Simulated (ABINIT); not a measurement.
Related calculations, starting from WS2 (Tungstenite).

The structure is hexagonal, space group P6_3/mmc (No. 194). The conventional cell has a = 3.153 Å, b = 3.153 Å, c = 12.323 Å, α = 90.00°, β = 90.00°, γ = 120.00°. W has 6 S at 2.40 Å nearest. S has 3 W at 2.40 Å nearest. Farther neighbours and most contacts between anions are not listed.

```cif
data_structure
_symmetry_space_group_name_H-M 'P 1'
_symmetry_Int_Tables_number 1
_cell_length_a 3.1532
_cell_length_b 3.1532
_cell_length_c 12.3230
_cell_angle_alpha 90.000
_cell_angle_beta 90.000
_cell_angle_gamma 120.000
_cell_volume 106.11
loop_
_atom_site_label
_atom_site_type_symbol
_atom_site_fract_x
_atom_site_fract_y
_atom_site_fract_z
_atom_site_occupancy
W1 W 0.33333 0.66667 0.25000 1
W2 W 0.66667 0.33333 0.75000 1
S3 S 0.33333 0.66667 0.62250 1
S4 S 0.66667 0.33333 0.12250 1
S5 S 0.33333 0.66667 0.87750 1
S6 S 0.66667 0.33333 0.37750 1
```

The cell and positions come from the Crystallography Open Database and are kept as given unless a step says otherwise. Spin-orbit coupling is left out unless a run names it.

Binding of the lowest exciton below the direct gap on several meshes. The term is the screened Coulomb energy of one cell of the mesh. Program: ABINIT 10.8.3.

```csv
run,mesh cell's Coulomb term (eV),binding (eV)
15×15×4,0.0514,0.053
12×12×4,0.05965,0.059
9×9×4,0.07226,0.066
6×6×2,0.1193,0.113
3×3×1,0.2386,0.249
```

Question: Fit the values against the mesh cell's Coulomb term by a straight line and predict the withheld run, 9×9×2 (mesh cell's Coulomb term = 0.09104). How good is the prediction?

Least squares: the means are x = 0.1082 and y = 0.108 eV; Σ(x − x̄)(y − ȳ) = 0.0254 and Σ(x − x̄)² = 0.024, so the slope is 1.058.

binding: -0.007 +1.0582 x eV, with an r.m.s. residual of 0.005 eV. It predicts 0.090 eV; the run gave 0.091 eV, a miss of +0.001 eV, 1 % of the range of the series. The prediction is good.

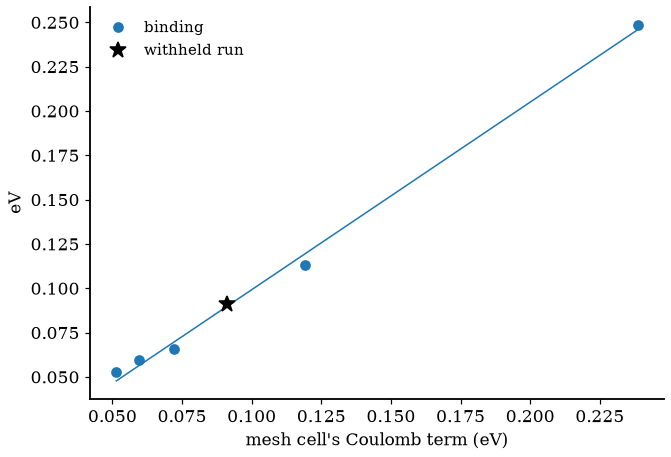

The fit and the withheld run.

The binding follows the mesh's own term while the mesh is too coarse to resolve the exciton, and levels off only beyond that, so no converged binding can be read from this line.

Limits: not at the basis limit; no spin-orbit coupling; coarse k mesh.

Wall times in the study that this comes from, which may hold more runs than are used here (ABINIT, PBE, WS2, 6 atoms, cutoff 31 Ha), on shared hosts:

| run | k-mesh | bands | empty bands | screening cutoff | hardware | wall time |
| --- | --- | --- | --- | --- | --- | --- |
| SCF | 6×6×2 | – | – | – | 4 MPI ranks of Arm Neoverse V1 | 43 s |
| states at fixed density | 3×3×1 | 166 | – | – | 3 MPI ranks of Arm Neoverse V1 | 53 s |
| BSE | 3×3×1 | 28 | 2 | 3 Ha | 4 MPI ranks of Arm Neoverse V1 | 4.4 s |
| states at fixed density | 6×6×2 | 38 | – | – | 4 MPI ranks of Arm Neoverse V1 | 24 s |
| BSE | 6×6×2 | 28 | 2 | 3 Ha | 4 MPI ranks of Arm Neoverse V1 | 11 s |
| states at fixed density | 9×9×2 | 38 | – | – | 4 MPI ranks of Arm Neoverse V1 | 35 s |
| BSE | 9×9×2 | 28 | 2 | 3 Ha | 4 MPI ranks of Arm Neoverse V1 | 24 s |
| states at fixed density | 9×9×4 | 38 | – | – | 4 MPI ranks of Arm Neoverse V1 | 50 s |
| BSE | 9×9×4 | 28 | 2 | 3 Ha | 4 MPI ranks of Arm Neoverse V1 | 68 s |
| states at fixed density | 12×12×4 | 38 | – | – | 4 MPI ranks of Arm Neoverse V1 | 80 s |
| BSE | 12×12×4 | 28 | 2 | 3 Ha | 4 MPI ranks of Arm Neoverse V1 | 3.5 min |
| states at fixed density | 15×15×4 | 38 | – | – | 4 MPI ranks of Arm Neoverse V1 | 1.9 min |
| BSE | 15×15×4 | 28 | 2 | 3 Ha | 4 MPI ranks of Arm Neoverse V1 | 9.1 min |

Each time is that of one step. Some steps read the files of earlier runs, which need not all be listed here.

[Paths, hosts, dates, memory and timing lines, banners, echoed tables and standing remarks are left out of the program output.]

[Logs are printed without paths, hosts, clocks, repeated set-up lines and the standing remarks that a program may print on its own settings, such as how far it seeks lower states.]

[Runs of the session that timed out or met a known fault of the program may be left out.]

[Hosts, paths, dates, database ids (printed as entryN), source tags and the programs' standing remarks are cut or masked in the printed files.]

[G0W0 gaps are taken among the corrected bands and points alone; a level outside them can change the order at an edge.]

[Where the unnamed code stands beside ABINIT at settings called matched, ABINIT's density can come from a denser mesh and the files from another edition; pairs whose starting gaps differed by over 0.03 eV were left out, so agreement reads better than it is.]
